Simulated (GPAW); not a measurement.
**LiH (Fm-3m): changed settings of a GW run in GPAW**

Aim: change inputs of a GW run on LiH (Fm-3m) and see what moves.

Program: GPAW 26.7.0. Level of theory: PBE and many-body steps on it, plane waves. Results are calculated unless marked as measured.

The database entry behind the starting cell differs from later determinations by our own check (the deuteride, about 0.2 % short), so it need not match the best structure at ambient conditions.

### Step 1. Set-up

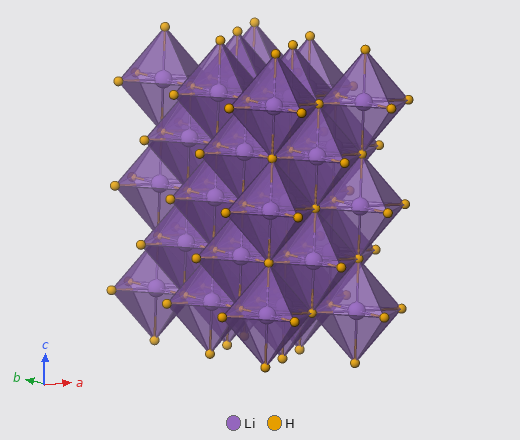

The cell as given, slightly off an axis (lithium purple, hydrogen orange). 1×2×2 cells are drawn. This picture shows the conventional cell, with its axes. Some periodic images of atoms are drawn too.

Structure file:

```
Li H
1.0
     0.00000    2.03675    2.03675
     2.03675    0.00000    2.03675
     2.03675    2.03675    0.00000
Li H
1 1
Direct
  0.00000 0.00000 0.00000
  0.50000 0.50000 0.50000
```

The cell and positions come from the Crystallography Open Database and are kept as given unless a step says otherwise.

### Step 2. Base

This step: GPAW 26.7.0; G0W0 on PBE, plane waves, PAW.

G0W0 replaces the xc potential by the self-energy, built once from these orbitals. Only a window of levels is corrected, while the sums run over the empty bands that the input names.

Input file run.py:

```python
import json
import numpy as np
from gpaw.mpi import world
from gpaw.response.g0w0 import G0W0

gw = G0W0('full.gpw',
    filename='gw',
    kpts=[0, 24],
    bands=(0, 3),
    ecut=175,
    nbands=88,
    integrate_gamma='WS',
    ppa=True)
gw.calculate()
res = {mode: {k: v for k, v in r.items() if k != 'sigma_eskwn'}
       for mode, r in gw.all_results.items()}

if world.rank == 0:
    with open('result.json', 'w') as f:
        json.dump(res, f, default=lambda x: x.tolist())
```

Launch:

```console
$ mpirun -n 4 gpaw python run.py
```

Numbers of over 12 decimals in the logs are rounded to 6 here.

Log:

```text
Using integrator: PointIntegrator
FrequencyGridDescriptor(from 0.000+0.000j to 0.000+27.211j eV, 2 points)
Nonperiodic BCs:  [False False False]
Using integrator: PointIntegrator
FrequencyGridDescriptor(from 0.000+0.000j to 0.000+27.211j eV, 2 points)
Nonperiodic BCs:  [False False False]
  ___  _ _ _
 |   || | | |
 | | || | | |
 |__ ||_____|
 |___|

BZ k-points: Symmetries present (total): 48

  [... matrices ...]
512 k-points: 8 x 8 x 8 Monkhorst-Pack grid + [1/16,1/16,1/16]
29 k-points in the irreducible part of the Brillouin zone
       k-points in crystal coordinates                weights
   0:     0.00000000    0.00000000    0.00000000          1/512
   1:     0.12500000    0.12500000    0.00000000          6/512
   2:     0.12500000    0.12500000    0.12500000          8/512
   3:     0.25000000    0.12500000    0.12500000         12/512
   4:     0.25000000    0.25000000    0.00000000          6/512
   5:     0.25000000    0.25000000    0.12500000         24/512
   6:     0.25000000    0.25000000    0.25000000          8/512
   7:     0.37500000    0.25000000   -0.37500000         24/512
   8:     0.37500000    0.25000000    0.12500000         24/512
   9:     0.37500000    0.25000000    0.25000000         24/512
          ...
  28:     0.50000000    0.50000000    0.50000000          4/512

Distributing spins, k-points and bands (1 x 2 x 3) over 4 processes
Number of blocks: 1

Quasi particle states:
k-points (IBZ indices): [0, 24]
Band range: (0, 3)
  [... matrices ...]
Computational parameters:
Plane wave cut-off: 175 eV
Number of bands: 88
Coulomb cutoff: None
Broadening: 0.1 eV

fxc modes: GW
Kernel: RPA
Using Godby-Needs plasmon-pole approximation:
  Fitting energy: i*E0, E0 = 1.000 Hartree
Summing all q:

Calculating screened Coulomb potential
No Coulomb truncation
FrequencyGridDescriptor(from 0.000+0.000j to 0.000+27.211j eV, 2 points)
Removing empty qpoint cache files...

Calculating chi0 body with:
    Ground state adapter containing:
    Number of spins: 1
    Number of kpoints: 512
    Number of irreducible kpoints: 29
    Number of completely occupied states: 1
    Number of partially occupied states: 1
    Occupied states memory: 0.088989 M / cpu

    Linear response parametrization:
    q_c: [0.0, 0.0, 0.0]
    Number of frequency points: 2
    Planewave cutoff: 175.0
    Number of bands: 88
    Number of planewaves: 89
    Broadening (eta): 1e-06
    comm.size: 4
    kncomm.size: 4
    blockcomm.size: 1

    Memory estimate of potentially large arrays:
        chi0_wGG: 0.241730 M / cpu
Integrating chi0 body.

Symmetries of q_c:
    Direct symmetries (Uq -> q): 48
    Indirect symmetries (TUq -> q): 0
In total 48 allowed symmetries.

  [... matrices ...]
29 groups of equivalent kpoints. 94.3359375% reduction.

Integral kind: response function
Integrating chi0 head and wings.

Symmetries of q_c:
    Direct symmetries (Uq -> q): 48
    Indirect symmetries (TUq -> q): 0
In total 48 allowed symmetries.

  [... matrices ...]
29 groups of equivalent kpoints. 94.3359375% reduction.

Integral kind: response function wings

Calculating chi0 body with:
    Ground state adapter containing:
    Number of spins: 1
    Number of kpoints: 512
    Number of irreducible kpoints: 29
    Number of completely occupied states: 1
    Number of partially occupied states: 1
    Occupied states memory: 0.088989 M / cpu

[... the further q-points ...]

Results:
f:      Occupation numbers
eps:     KS-eigenvalues [eV]
vxc:     KS vxc [eV]
exx:     Exact exchange [eV]
sigma:   Self-energies [eV]
dsigma:  Self-energy derivatives
Z:       Renormalization factors
qp:      QP-energies [eV]

k-point 0 (0): (0.000, 0.000, 0.000)                GW
band       f     eps     vxc     exx   sigma  dsigma       Z      qp
                                                                   GW
   0   1.000  -5.649  -9.929 -15.692   3.319  -0.407   0.711  -7.387
   1   0.000  15.084 -11.919  -4.899  -6.194  -0.490   0.671  15.639
   2   0.000  17.137  -8.503  -2.285  -5.222  -0.454   0.688  17.822

k-point 1 (24): (0.500, 0.500, 0.000)                GW
band       f     eps     vxc     exx   sigma  dsigma       Z      qp
                                                                   GW
   0   1.000  -0.369 -11.348 -14.549   1.368  -0.292   0.774  -1.787
   1   0.000   2.629  -7.632  -3.729  -3.194  -0.228   0.815   3.207
   2   0.000  10.217  -8.083  -2.612  -4.394  -0.282   0.780  11.057
```

Wall time 2.7 min (4 MPI ranks of Intel Xeon Platinum 8259CL at 2.50GHz (Skylake/Cascade Lake), shared host); peak memory 0.82 GiB.

Numbers from this step:

```yaml
g0w0_gap_on_the_points_computed: 4.994 eV
least_direct_g0w0_gap_on_the_computed_points: 4.994 eV
z_at_the_valence_top: 0.7739
z_at_the_conduction_bottom: 0.8146
starting_gap_on_the_mesh: 2.999 eV
k_of_the_valence_top: 0.5, 0.5, 0
k_of_the_conduction_bottom: 0.5, 0.5, 0
```

The gap on the mesh goes from 3.00 eV to 4.99 eV, a correction of +2.00 eV.

### Step 3. Treatment of q = 0

run.py, as its differences from that of step 2:

```diff
@@ -11,3 +11,3 @@
     nbands=88,
-    integrate_gamma='WS',
+    integrate_gamma='reciprocal',
     ppa=True)
```

Launch:

```console
$ mpirun -n 4 gpaw python run.py
```

Log:

```text
Using integrator: PointIntegrator
FrequencyGridDescriptor(from 0.000+0.000j to 0.000+27.211j eV, 2 points)
Nonperiodic BCs:  [False False False]
Using integrator: PointIntegrator
FrequencyGridDescriptor(from 0.000+0.000j to 0.000+27.211j eV, 2 points)
Nonperiodic BCs:  [False False False]
  ___  _ _ _
 |   || | | |
 | | || | | |
 |__ ||_____|
 |___|

BZ k-points: Symmetries present (total): 48

  [... matrices ...]
512 k-points: 8 x 8 x 8 Monkhorst-Pack grid + [1/16,1/16,1/16]
29 k-points in the irreducible part of the Brillouin zone
       k-points in crystal coordinates                weights
   0:     0.00000000    0.00000000    0.00000000          1/512
   1:     0.12500000    0.12500000    0.00000000          6/512
   2:     0.12500000    0.12500000    0.12500000          8/512
[...]
9:     0.37500000    0.25000000    0.25000000         24/512
          ...
  28:     0.50000000    0.50000000    0.50000000          4/512

Distributing spins, k-points and bands (1 x 2 x 3) over 4 processes
Number of blocks: 1

Quasi particle states:
k-points (IBZ indices): [0, 24]
Band range: (0, 3)
  [... matrices ...]
Computational parameters:
Plane wave cut-off: 175 eV
Number of bands: 88
Coulomb cutoff: None
Broadening: 0.1 eV

fxc modes: GW
Kernel: RPA
Using Godby-Needs plasmon-pole approximation:
  Fitting energy: i*E0, E0 = 1.000 Hartree
Summing all q:

Calculating screened Coulomb potential
No Coulomb truncation
FrequencyGridDescriptor(from 0.000+0.000j to 0.000+27.211j eV, 2 points)
Removing empty qpoint cache files...

Calculating chi0 body with:
    Ground state adapter containing:
    Number of spins: 1
    Number of kpoints: 512
    Number of irreducible kpoints: 29
    Number of completely occupied states: 1
[...]
Number of frequency points: 2
    Planewave cutoff: 175.0
    Number of bands: 88
    Number of planewaves: 89
    Broadening (eta): 1e-06
    comm.size: 4
    kncomm.size: 4
    blockcomm.size: 1

    Memory estimate of potentially large arrays:
        chi0_wGG: 0.241730 M / cpu
Integrating chi0 body.

Symmetries of q_c:
    Direct symmetries (Uq -> q): 48
    Indirect symmetries (TUq -> q): 0
In total 48 allowed symmetries.

  [... matrices ...]
29 groups of equivalent kpoints. 94.3359375% reduction.

Integral kind: response function
Integrating chi0 head and wings.

Symmetries of q_c:
    Direct symmetries (Uq -> q): 48
    Indirect symmetries (TUq -> q): 0
In total 48 allowed symmetries.

  [... matrices ...]
29 groups of equivalent kpoints. 94.3359375% reduction.

Integral kind: response function wings

Calculating chi0 body with:
    Ground state adapter containing:
    Number of spins: 1
    Number of kpoints: 512
    Number of irreducible kpoints: 29
    Number of completely occupied states: 1
    Number of partially occupied states: 1
    Occupied states memory: 0.088989 M / cpu

[... the further q-points ...]

Results:
f:      Occupation numbers
eps:     KS-eigenvalues [eV]
vxc:     KS vxc [eV]
exx:     Exact exchange [eV]
sigma:   Self-energies [eV]
dsigma:  Self-energy derivatives
Z:       Renormalization factors
qp:      QP-energies [eV]

k-point 0 (0): (0.000, 0.000, 0.000)                GW
band       f     eps     vxc     exx   sigma  dsigma       Z      qp
                                                                   GW
   0   1.000  -5.649  -9.929 -15.692   3.127  -0.393   0.718  -7.542
   1   0.000  15.084 -11.919  -4.899  -5.998  -0.474   0.678  15.778
   2   0.000  17.137  -8.503  -2.285  -5.033  -0.437   0.696  17.962

k-point 1 (24): (0.500, 0.500, 0.000)                GW
band       f     eps     vxc     exx   sigma  dsigma       Z      qp
                                                                   GW
   0   1.000  -0.369 -11.348 -14.549   1.238  -0.281   0.781  -1.902
   1   0.000   2.629  -7.632  -3.729  -3.060  -0.216   0.822   3.322
   2   0.000  10.217  -8.083  -2.612  -4.212  -0.269   0.788  11.209
```

The job ended after 2.7 min (4 MPI ranks; peak memory 0.95 GiB; 11 min of CPU time).

This step gave:

| Item | Value |
| --- | --- |
| G0W0 gap on the points computed | 5.224 eV |
| least direct G0W0 gap on the computed points | 5.224 eV |
| Z at the valence top | 0.7808 |
| Z at the conduction bottom | 0.8221 |
| starting gap on the mesh | 2.999 eV |
| k of the valence top | 0.5, 0.5, 0 |
| k of the conduction bottom | 0.5, 0.5, 0 |

Against G0W0 in GPAW (8×8×8 mesh, 88 bands, screening to 175 eV, Godby-Needs plasmon pole), the gap moves by +0.230 eV.

### Step 4. Fewer bands

run.py, as its differences from that of step 3:

```diff
@@ -10,4 +10,4 @@
     ecut=175,
-    nbands=88,
-    integrate_gamma='reciprocal',
+    nbands=21,
+    integrate_gamma='WS',
     ppa=True)
```

Launch:

```console
$ mpirun -n 4 gpaw python run.py
```

Log:

```text
Using integrator: PointIntegrator
FrequencyGridDescriptor(from 0.000+0.000j to 0.000+27.211j eV, 2 points)
Nonperiodic BCs:  [False False False]
Using integrator: PointIntegrator
FrequencyGridDescriptor(from 0.000+0.000j to 0.000+27.211j eV, 2 points)
Nonperiodic BCs:  [False False False]
  ___  _ _ _
 |   || | | |
 | | || | | |
 |__ ||_____|
 |___|

BZ k-points: Symmetries present (total): 48

  [... matrices ...]
512 k-points: 8 x 8 x 8 Monkhorst-Pack grid + [1/16,1/16,1/16]
29 k-points in the irreducible part of the Brillouin zone
       k-points in crystal coordinates                weights
   0:     0.00000000    0.00000000    0.00000000          1/512
   1:     0.12500000    0.12500000    0.00000000          6/512
   2:     0.12500000    0.12500000    0.12500000          8/512
[...]
9:     0.37500000    0.25000000    0.25000000         24/512
          ...
  28:     0.50000000    0.50000000    0.50000000          4/512

Distributing spins, k-points and bands (1 x 2 x 3) over 4 processes
Number of blocks: 1

Quasi particle states:
k-points (IBZ indices): [0, 24]
Band range: (0, 3)
  [... matrices ...]
Computational parameters:
Plane wave cut-off: 175 eV
Number of bands: 21
Coulomb cutoff: None
Broadening: 0.1 eV

fxc modes: GW
Kernel: RPA
Using Godby-Needs plasmon-pole approximation:
  Fitting energy: i*E0, E0 = 1.000 Hartree
Summing all q:

Calculating screened Coulomb potential
No Coulomb truncation
FrequencyGridDescriptor(from 0.000+0.000j to 0.000+27.211j eV, 2 points)
Removing empty qpoint cache files...

Calculating chi0 body with:
    Ground state adapter containing:
    Number of spins: 1
    Number of kpoints: 512
    Number of irreducible kpoints: 29
    Number of completely occupied states: 1
[...]
Number of frequency points: 2
    Planewave cutoff: 175.0
    Number of bands: 21
    Number of planewaves: 89
    Broadening (eta): 1e-06
    comm.size: 4
    kncomm.size: 4
    blockcomm.size: 1

    Memory estimate of potentially large arrays:
        chi0_wGG: 0.241730 M / cpu
Integrating chi0 body.

Symmetries of q_c:
    Direct symmetries (Uq -> q): 48
    Indirect symmetries (TUq -> q): 0
In total 48 allowed symmetries.

  [... matrices ...]
29 groups of equivalent kpoints. 94.3359375% reduction.

Integral kind: response function
Integrating chi0 head and wings.

Symmetries of q_c:
    Direct symmetries (Uq -> q): 48
    Indirect symmetries (TUq -> q): 0
In total 48 allowed symmetries.

  [... matrices ...]
29 groups of equivalent kpoints. 94.3359375% reduction.

Integral kind: response function wings

Calculating chi0 body with:
    Ground state adapter containing:
    Number of spins: 1
    Number of kpoints: 512
    Number of irreducible kpoints: 29
    Number of completely occupied states: 1
    Number of partially occupied states: 1
    Occupied states memory: 0.088989 M / cpu

[... the further q-points ...]

Results:
f:      Occupation numbers
eps:     KS-eigenvalues [eV]
vxc:     KS vxc [eV]
exx:     Exact exchange [eV]
sigma:   Self-energies [eV]
dsigma:  Self-energy derivatives
Z:       Renormalization factors
qp:      QP-energies [eV]

k-point 0 (0): (0.000, 0.000, 0.000)                GW
band       f     eps     vxc     exx   sigma  dsigma       Z      qp
                                                                   GW
   0   1.000  -5.649  -9.929 -15.692   3.491  -0.396   0.716  -7.277
   1   0.000  15.084 -11.919  -4.899  -5.780  -0.486   0.673  15.919
   2   0.000  17.137  -8.503  -2.285  -4.987  -0.413   0.708  18.008

k-point 1 (24): (0.500, 0.500, 0.000)                GW
band       f     eps     vxc     exx   sigma  dsigma       Z      qp
                                                                   GW
   0   1.000  -0.369 -11.348 -14.549   1.657  -0.290   0.775  -1.565
   1   0.000   2.629  -7.632  -3.729  -3.063  -0.227   0.815   3.314
   2   0.000  10.217  -8.083  -2.612  -4.215  -0.277   0.783  11.201
```

Elapsed: 51 s, on 4 MPI ranks; peak memory 0.82 GiB; 3.4 min of CPU time.

This step gave:

```
G0W0 gap on the points computed              : 4.879 eV
least direct G0W0 gap on the computed points : 4.879 eV
Z at the valence top                         : 0.7750
Z at the conduction bottom                   : 0.8153
starting gap on the mesh                     : 2.999 eV
k of the valence top                         : 0.5, 0.5, 0
k of the conduction bottom                   : 0.5, 0.5, 0
```

(Continued in part 2 of 2.)

[Paths, hosts, dates, memory and timing lines, banners, echoed tables and standing remarks are left out of the program output.]

[Logs are printed without paths, hosts, clocks, repeated set-up lines and the standing remarks that a program may print on its own settings, such as how far it seeks lower states.]

[Runs of the session that timed out or met a known fault of the program may be left out.]

[Hosts, paths, dates, database ids (printed as entryN), source tags and the programs' standing remarks are cut or masked in the printed files.]
